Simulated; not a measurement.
# How the field shapes the ¹⁷O line of K₂CO₃

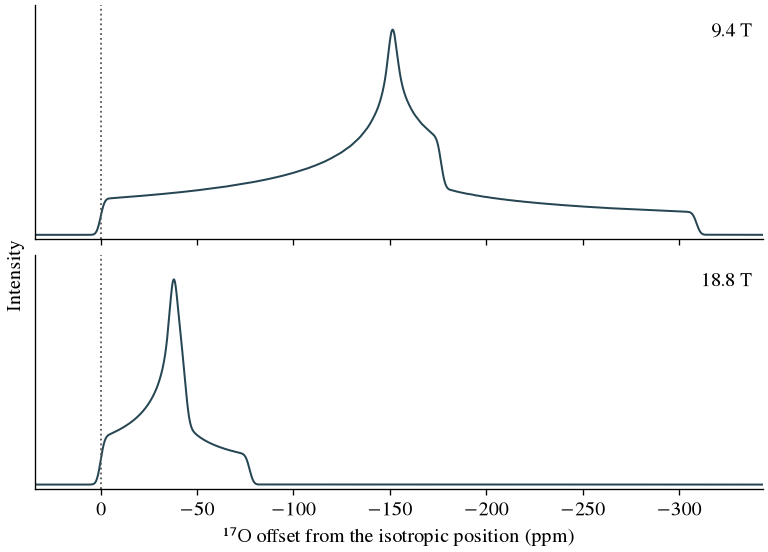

K₂CO₃, hexagonal, space group P6₃/mmc (No. 194). The field gradients at the nuclei come from a PBEsol calculation by the program. ¹⁷O has spin 5/2. Drawn is its central transition under fast spinning, to second order in the quadrupolar coupling, with 3.9 ppm of broadening; dotted lines mark the isotropic shift.

| site | neighbours | atoms in the computed cell | C_Q (MHz) | η |
| --- | --- | --- | --- | --- |
| O | one C and six K at 1.30 to 3.65 Å | 6 | 7.22 | 0.99 |

The steps and horns of the line aren't separate sites; they belong to crystallites turned differently against the field. The second-order effect pulls the line to the right of its isotropic position, the centre of gravity of O by 141.3 ppm at 9.4 T and by 35.3 ppm at 18.8 T. In ppm it falls with the square of the field, so the line also narrows by the same factor, 4.0. The structure is taken as given: this run doesn't tell whether it is the form that the compound takes at room conditions.

Cost of the run (SCF and fields at the nuclei, PBEsol, K2CO3, 12 atoms, k-mesh 5×5×4, cutoff 420 eV): 3.2 s of wall time on 4 threads of Arm Neoverse V1, shared host.
